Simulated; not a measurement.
## Run report: Mo, single-point calculation

System: Mo (slab, 9 atoms in the cell).
Method: DFT PBE, scalar-relativistic, plane waves, PAW, no spin polarisation.

The structure derives from an entry of the Crystallography Open Database. It belongs to a series of runs on one base structure; here: the slab alone at its places under the adsorbate. Figures and captions count atoms from 1; the log counts them from 0 in places.

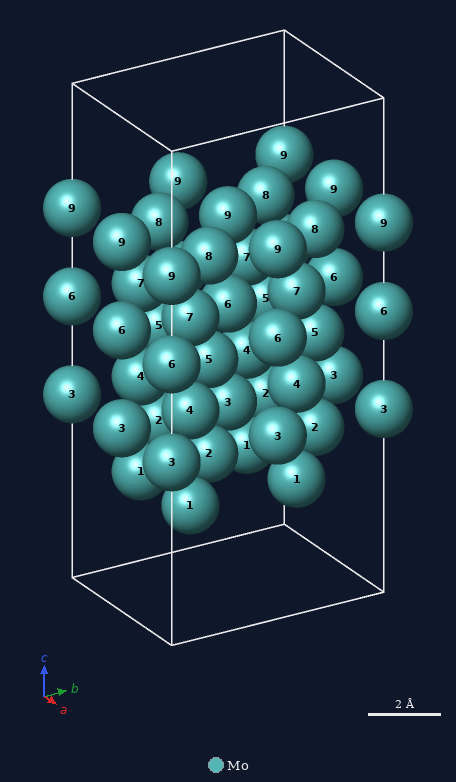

*The structure as given in the input (spheres-only view of the 2 × 2 repeat of the cell, with the vacuum cut short, seen slightly off an axis; atoms are numbered from 1 in the order of the input).*

**Input file**
```yaml
crystal:
  lattice:
    - [4.44345901, 0.0, 0.0]
    - [-2.22172951, 3.84814839, 0.0]
    - [0.0, 0.0, 26.8961380011]
  atoms:
    - { symbol: Mo, position: [0.6666666654, 0.3333333304, 0.3346205318] }
    - { symbol: Mo, position: [0.3333333354, 0.66666667, 0.368343482] }
    - { symbol: Mo, position: [0.0, 0.0, 0.4020664417] }
    - { symbol: Mo, position: [0.6666666654, 0.3333333304, 0.4357893919] }
    - { symbol: Mo, position: [0.3333385484, 0.666677096, 0.4688669145] }
    - { symbol: Mo, position: [4.218e-06, 8.4359e-06, 0.5063462431] }
    - { symbol: Mo, position: [0.6666722393, 0.3333444782, 0.5347778117] }
    - { symbol: Mo, position: [0.3333431697, 0.6666863387, 0.5790215739] }
    - { symbol: Mo, position: [1.20107e-05, 2.40214e-05, 0.600444649] }
basis:
  ecutwfc: 420.0
  fft_grid_basis: typed
kpoints:
  mp_grid: { grid: [9, 9, 1] }
hamiltonian:
  xc: pbe
  pseudopotentials: { kind: paw }
scf:
  occupations: { method: gaussian, width: 0.1 }
output:
  forces: true
  eigenvalues: true
  write_density: true
  volumetric_format: npy
efield:
  axis: 3
  dipole_correction: true
  ramp_width: 0.04
```

Hardware: 2 threads of Intel Xeon @ 2.50GHz (Skylake/Cascade Lake), 64 GiB of memory available, shared host.

Launch command:
```bash
dft run input.yaml --threads 2 --pin off --max-ram 4423MiB --backend cpu --events-out ev --progress --plain --runs-dir out
```

**Output**
```
Warning: at least one further symmetry operation maps every atom of the structure, as the run holds it, onto an atom to within 2.37e-5 (fractional), and is not used: no operation is sought that the atoms, as the run holds them, miss by more than 2.00e-5, twice crystal.symmetry.tolerance (1.0e-5). The run uses 2 unitary operations. The run imposes no operation that its atoms and lattice do not hold. Figures that only the operations left out would make equal are not made equal, and some can differ by far more than the structure misses those operations by: interpolated phonon frequencies and what the tetrahedron methods give by atom among them (crystal.symmetry.tolerance lists what is known). If the more symmetric structure is meant (of a frozen-density pass: in the run whose state it reads), write the positions to more decimals or symmetrise them. If the atoms are displaced on purpose, the operation is rightly left out
Engine: dft, x86_64-unknown-linux-gnu
Pseudopotentials: kind: paw
Pseudopotential: Mo, paw, valence charge 14, recommended cutoff 420 eV (normal), Mo.paw
Functional definition: PBE
  parameter kappa = 0.804
  parameter beta = 0.06672455060314922
  exchange = pbe_x(kappa = kappa, mu = beta*pi^2/3)
  correlation = pbe_c(beta = beta)
Crystal: 9 atoms, lattice volume = 459.899 Å³
Basis set: ecut = 420 eV, 9047 PW (Γ), exchange–correlation on 60×60×360 points (8 copies of the dense FFT grid, shifted against one another)
Bands: 76, of which v1, the nominal top of the filled ones, is band 63 counted from 1 (62 counted from 0)
Symmetry: 2 space group operations
Space group: Cm (ITA 8), of the structure as read, at distance tolerance 7.7e-5 Å
k-points: 25 of 81 (time reversal used)
Non-local potential: Mo, projectors of the file, l = 0: 3, l = 1: 2, l = 2: 2, l = 3: 1
PAW form: soft (Blöchl's): semilocal exchange-correlation on the pseudo side does not see the compensation charge
PAW one-centre angular grid: Mo, 590 points (default); XC on 64 Gauss nodes
Initial density: superposition of atomic densities (neutral atoms: chi_scale 0, normalization atom), corrected by the library's trained network
Initial wavefunctions: pseudopotential atomic-orbital guess
Functional: x = pbe(κ = 0.804, μ = 0.2195149727645171), c = pbe(β = 0.06672455060314922)
SCF iter   1: F=—  HF=-44596.781156 eV  |F-HF|=—  |Δ(HF+E_count)|=         —  Δρ=6.66e-3  dr2=1.43e0  ethr=1.77e-3  p=-0.021 e·Å  D=-8.39e-3 V/Å  ΔV_dip=0.23 eV  dr2_dipole=2.51e-1  V_vac-E_F(+/−)=3.83/3.61 eV  ⟨swp⟩=9.1  Hψ=9292  notcnv=0
efield: sawtooth ramp at fractional position 0.9475 (placed from the atoms, in the widest stretch of the axis that holds none; the zero of the levels goes with the place), width 0.0400; the density the first Hamiltonian is built on has a dipole p = -0.021 e·Å; the dipole correction subtracts the counter field D = -8.39e-3 V/Å, which shifts the + side's vacuum level by +0.23 eV against the − side's; the planar-averaged density in the ramp window peaks in size at 3.0e-6 e/Å³
preconditioner: auto → LDOS  [metal: Δε(μ)=0.028 eV  Ē_g=3.626 eV  σ=0.100 eV  W_gap=0.16  n_scr=96 (ndim 8)  ℏωp=12.7 eV  f_vac=0.608  D(μ)=10.33/eV (n_scr^D=82)  β→1.0]
SCF iter   2: F=—  HF=-44596.752460 eV  |F-HF|=—  |Δ(HF+E_count)|=   2.87e-2  Δρ=3.74e-3  dr2=1.61e-1  ethr=1.13e-3  p=-0.044 e·Å  D=-1.73e-2 V/Å  ΔV_dip=0.47 eV  dr2_dipole=1.92e-2  V_vac-E_F(+/−)=4.00/3.54 eV  ⟨swp⟩=2.0  Hψ=2376  notcnv=0  defer=101
SCF iter   3: F=—  HF=-44596.744640 eV  |F-HF|=—  |Δ(HF+E_count)|=   7.82e-3  Δρ=2.07e-3  dr2=4.84e-2  ethr=1.28e-4  p=-0.047 e·Å  D=-1.83e-2 V/Å  ΔV_dip=0.49 eV  dr2_dipole=5.45e-4  V_vac-E_F(+/−)=4.03/3.54 eV  ⟨swp⟩=2.0  Hψ=2684  notcnv=0  defer=105
SCF iter   4: F=—  HF=-44596.739885 eV  |F-HF|=—  |Δ(HF+E_count)|=   4.75e-3  Δρ=6.82e-4  dr2=4.53e-3  ethr=3.84e-5  p=-0.049 e·Å  D=-1.91e-2 V/Å  ΔV_dip=0.51 eV  dr2_dipole=1.84e-4  V_vac-E_F(+/−)=4.06/3.55 eV  ⟨swp⟩=2.0  Hψ=2328  notcnv=0  defer=105
SCF iter   5: F=—  HF=-44596.739527 eV  |F-HF|=—  |Δ(HF+E_count)|=   3.58e-4  Δρ=1.98e-4  dr2=5.87e-4  ethr=3.59e-6  p=-0.050 e·Å  D=-1.95e-2 V/Å  ΔV_dip=0.52 eV  dr2_dipole=2.88e-5  V_vac-E_F(+/−)=4.07/3.55 eV  ⟨swp⟩=2.1  Hψ=2474  notcnv=0  defer=105
SCF iter   6: F=—  HF=-44596.739516 eV  |F-HF|=—  |Δ(HF+E_count)|=   1.12e-5  Δρ=6.96e-5  dr2=7.54e-5  ethr=4.66e-7  p=-0.050 e·Å  D=-1.97e-2 V/Å  ΔV_dip=0.53 eV  dr2_dipole=6.70e-7  V_vac-E_F(+/−)=4.08/3.55 eV  ⟨swp⟩=2.0  Hψ=2279  notcnv=0  defer=105
SCF iter   7: F=—  HF=-44596.740016 eV  |F-HF|=—  |Δ(HF+E_count)|=   5.00e-4  Δρ=3.30e-5  dr2=1.71e-5  ethr=5.98e-8  p=-0.051 e·Å  D=-1.99e-2 V/Å  ΔV_dip=0.53 eV  dr2_dipole=2.05e-14  V_vac-E_F(+/−)=4.08/3.55 eV  ⟨swp⟩=2.1  Hψ=2536  notcnv=0  defer=8
SCF iter   8: F=—  HF=-44596.740017 eV  |F-HF|=—  |Δ(HF+E_count)|=   1.08e-6  Δρ=1.42e-5  dr2=3.91e-6  ethr=1.36e-8  p=-0.051 e·Å  D=-2.00e-2 V/Å  ΔV_dip=0.54 eV  dr2_dipole=3.41e-8  V_vac-E_F(+/−)=4.09/3.55 eV  ⟨swp⟩=2.1  Hψ=2409  notcnv=0  defer=8
SCF iter   9: F=—  HF=-44596.740018 eV  |F-HF|=—  |Δ(HF+E_count)|=   4.70e-7  Δρ=4.94e-6  dr2=3.38e-7  ethr=3.10e-9  p=-0.051 e·Å  D=-2.00e-2 V/Å  ΔV_dip=0.54 eV  dr2_dipole=1.80e-8  V_vac-E_F(+/−)=4.09/3.55 eV  ⟨swp⟩=2.1  Hψ=2378  notcnv=0  defer=8
SCF iter  10: F=-44596.740018 eV  HF=-44596.740018 eV  |F-HF|=7.54e-8  |Δ(HF+E_count)|=   2.50e-7  Δρ=2.08e-6  dr2=4.33e-8  ethr=7.94e-11  p=-0.051 e·Å  D=-2.01e-2 V/Å  ΔV_dip=0.54 eV  dr2_dipole=1.38e-10  V_vac-E_F(+/−)=4.09/3.55 eV  ⟨swp⟩=14.7  Hψ=8871  notcnv=0
SCF 1 converged in 10 iterations: F = -44596.740018 eV  dr2 = 4.33e-8
  greatest PAW one-centre occupation: 0.998 electrons in one spin orbital (limit 2), on the Mo atom at site 8 (counted from 0), in its partial waves of l = 0
```

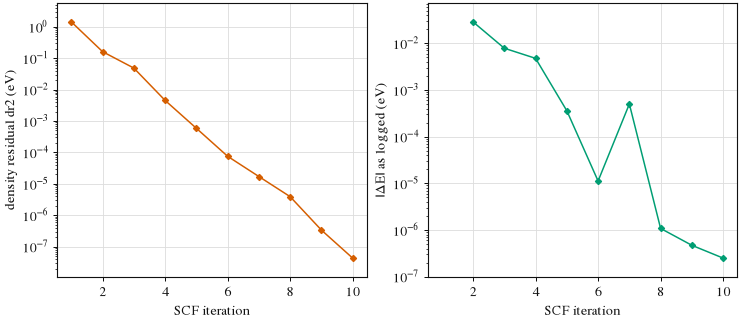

*Convergence of the self-consistent field: density residual dr2 and size of the energy change against the SCF iteration.*

The residual falls at every step.

```
SCF converged after 10 iterations
Free energy (F): -44596.740018 eV
Harris-Foulkes:  -44596.740018 eV  (|F-HF|=7.54e-8)
Internal energy: -44596.681149 eV  (E = F + TS)
E sigma→0 (E₀):  -44596.710584 eV
Entropy (-TS):   -0.058869 eV (-6.541 meV/atom)
Fermi energy:    3.852578 eV
Dipole field:    D = -0.020043 V/Å  (p = -0.050941 e·Å, saw-weighted, corrected)
Work function:   Φ+ = 4.0911 eV   Φ− = 3.5520 eV
Levels:          The Fermi level and band energies are counted from a zero that moves with the ramp; work functions are not
--- Per-component energies (eV) ---
  E_band       = -2643.358245
  E_kinetic    = 3954.476380
  E_local      = -188501.392666  (includes V_loc(G=0)·N_el)
  E_nonlocal   = 1292.326255
  E_hartree    = 91977.715863
  E_xc         = -1640.911603
  E_vxc        = -2046.743642  (∫ρ·V_xc dr)
  E_paw        = -28812.822388  (= ΣΔE_a)
  E_vpaw       = -1297.646031  (= ΣTr[D̂ρ^β])
  E_aug_tail   = 0.000388  (compensation charges beyond the density's cutoff)
  E_efield     = 0.000511  (sawtooth field / dipole correction)
  E_vefield    = 0.170709  (∫n·V_field dr)
  E_ewald      = 77133.926112
  E_smearing   = -0.058869  (= −TS)
  E_closure    = -0.000000  (closes the sum)
  Σ components = -44596.740018   (vs F -44596.740018, Δ=0.00e0)
--- Forces (eV/Å), atoms counted from 1 ---
  atom   1  Mo    -0.00000000     0.00003672     1.92822377
  atom   2  Mo     0.00000000    -0.00002455    -0.04038612
  atom   3  Mo    -0.00000000     0.00007390    -1.18684000
  atom   4  Mo    -0.00000000     0.00022984    -0.92258489
  atom   5  Mo     0.00000000    -0.00023425     0.30344999
  atom   6  Mo    -0.00000000     0.00013040     0.28980644
  atom   7  Mo    -0.00000000     0.00001398     1.82343646
  atom   8  Mo     0.00000000    -0.00008737    -2.63995212
  atom   9  Mo     0.00000000    -0.00014059     0.44485161
  max |Σ_I F_I| component: 5.15e-6 eV/Å
--- Band table (eV; the first three rows and the last of 25) ---
  k-point 0: bands = ["-57.4516", "-57.3155", "-57.2447", "-57.1628", "-57.0918", "-57.0567", "-57.0367", "-56.9337", "-56.7182", "-31.7563", "-31.7563", "-31.7491", "-31.6991", "-31.6991", "-31.6524", "-31.5795", "-31.5766", "-31.5765", "-31.4201", "-31.4201", "-31.3392", "-31.2963", "-31.2963", "-31.2271", "-31.0882", "-31.0286", "-31.0286", "-30.9969", "-30.8783", "-30.8163", "-30.8163", "-30.6980", "-30.6980", "-30.6963", "-30.5103", "-30.5103", "-2.7568", "-1.2712", "-1.1090", "-1.1090", "0.0967", "0.0967", "0.2513", "0.6505", "0.7935", "0.9421", "0.9422", "1.1210", "1.1210", "1.2799", "1.2799", "1.3735", "1.8042", "1.8042", "2.0093", "2.1672", "2.1673", "2.5423", "2.5423", "2.7534", "2.7534", "2.8288", "3.2991", "3.9333", "4.3104", "4.6796", "4.6797", "4.9744", "4.9744", "5.4027", "5.4027", "5.5391", "5.5392", "5.7727", "5.7727", "6.0981"]
  k-point 1: bands = ["-57.4425", "-57.3109", "-57.2429", "-57.1676", "-57.0898", "-57.0590", "-57.0376", "-56.9392", "-56.7232", "-31.8355", "-31.8149", "-31.7748", "-31.6813", "-31.6778", "-31.6597", "-31.5811", "-31.5530", "-31.5258", "-31.4077", "-31.4076", "-31.3216", "-31.2835", "-31.2596", "-31.2346", "-31.1007", "-31.0214", "-31.0201", "-30.9772", "-30.8844", "-30.8222", "-30.8150", "-30.7306", "-30.6970", "-30.6884", "-30.5265", "-30.5039", "-2.5870", "-1.1799", "-1.0060", "-1.0024", "-0.0200", "0.1270", "0.1723", "0.5523", "0.6526", "0.7263", "0.8058", "1.0440", "1.2009", "1.3063", "1.3075", "1.7790", "1.8250", "1.8480", "2.1446", "2.1497", "2.1761", "2.5680", "2.6231", "2.7785", "2.9425", "2.9735", "3.3973", "3.9767", "4.3168", "4.4885", "4.5622", "4.9229", "4.9559", "5.2642", "5.3942", "5.5727", "5.6468", "5.7155", "5.7978", "6.0325"]
  k-point 2: bands = ["-57.4168", "-57.3005", "-57.2369", "-57.1810", "-57.0840", "-57.0718", "-57.0332", "-56.9543", "-56.7363", "-31.9344", "-31.8798", "-31.8108", "-31.7212", "-31.7195", "-31.6658", "-31.5421", "-31.5139", "-31.4463", "-31.3759", "-31.3623", "-31.2814", "-31.2649", "-31.2479", "-31.1833", "-31.1210", "-31.0037", "-31.0028", "-30.9359", "-30.9105", "-30.8604", "-30.8120", "-30.7685", "-30.6944", "-30.6877", "-30.5618", "-30.4880", "-2.1107", "-0.9724", "-0.7176", "-0.7062", "-0.2390", "-0.1291", "0.2642", "0.3878", "0.4539", "0.6681", "0.7902", "0.8819", "1.1763", "1.2321", "1.4067", "1.8523", "1.9643", "2.0695", "2.1109", "2.1546", "2.3927", "2.6092", "2.8347", "2.9980", "3.2023", "3.3268", "3.6732", "4.0482", "4.2464", "4.2528", "4.3907", "4.6915", "4.8759", "5.0278", "5.2745", "5.4708", "5.5362", "5.6691", "5.7781", "5.8422"]
  k-point 24: bands = ["-57.3602", "-57.2915", "-57.2287", "-57.1973", "-57.1124", "-57.0612", "-57.0193", "-56.9875", "-56.7601", "-31.9579", "-31.9149", "-31.8737", "-31.8580", "-31.7930", "-31.6201", "-31.5324", "-31.4854", "-31.4050", "-31.3323", "-31.3022", "-31.2630", "-31.2019", "-31.1523", "-31.1276", "-31.1091", "-31.0941", "-31.0589", "-30.9186", "-30.8646", "-30.8442", "-30.8081", "-30.7866", "-30.7090", "-30.6899", "-30.6212", "-30.4536", "-1.1566", "-0.6390", "-0.4915", "-0.4215", "-0.3938", "-0.1086", "0.0464", "0.3819", "0.4988", "0.8183", "1.0120", "1.0537", "1.1830", "1.3290", "1.5793", "1.5849", "1.7360", "1.8833", "2.1894", "2.4696", "2.5877", "2.6954", "2.8251", "2.9940", "3.2959", "3.6793", "3.8676", "3.9182", "4.0009", "4.2008", "4.2880", "4.4818", "4.7144", "4.8436", "4.8938", "5.1020", "5.2493", "5.3559", "5.5957", "5.6912"]
```

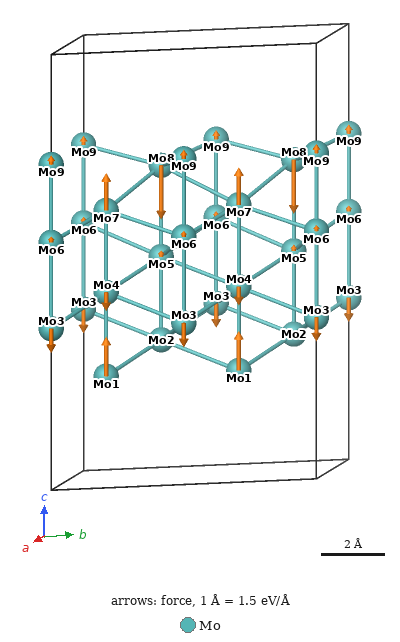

*Forces on the atoms as orange arrows (ball-and-stick view of the 1 × 2 repeat of the cell, with the vacuum cut short, seen slightly off an axis; atoms are numbered from 1 in the order of the input); the smallest are left out.*

The largest act on Mo8 (2.64 eV/Å); Mo1 (1.93 eV/Å); Mo7 (1.82 eV/Å); Mo3 (1.19 eV/Å), among others. The geometry is not a stationary point of this energy.

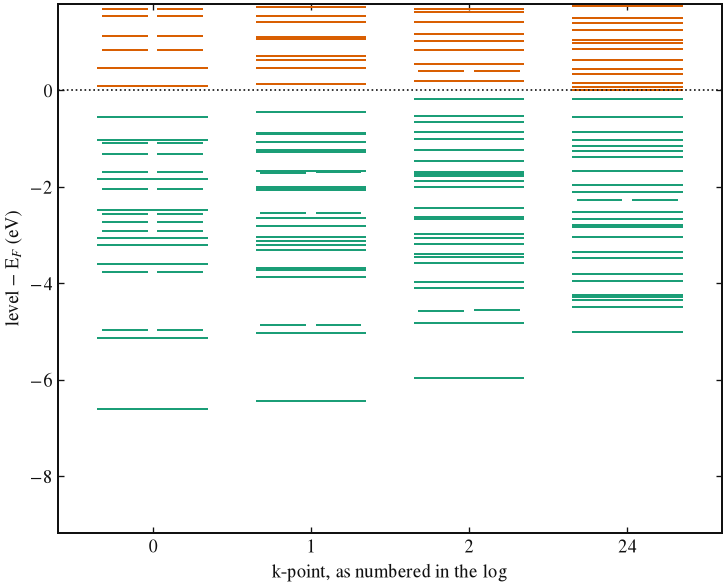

*Kohn–Sham levels near the Fermi level (dotted) at the few k-points that the log prints; levels within 0.02 eV of each other stand side by side.*

The system is metallic on the full mesh.

**Results in brief**

```json
{"quantity": "outcome", "value": "converged"}
{"quantity": "electrons treated", "value": "126"}
{"quantity": "free energy", "value": "−44596.7400 eV"}
{"quantity": "work function, top face", "value": "4.09 eV"}
{"quantity": "work function, bottom face", "value": "3.55 eV"}
{"quantity": "Fermi energy", "value": "3.853 eV"}
{"quantity": "gap on the k-point mesh", "value": "none (metallic)"}
{"quantity": "work function (upper face)", "value": "4.09 eV"}
{"quantity": "largest force (length of the vector)", "value": "2.640 eV/Å"}
{"quantity": "wall time", "value": "36 s (CPU time 71 s)"}
{"quantity": "peak memory", "value": "1.1 GiB"}
```
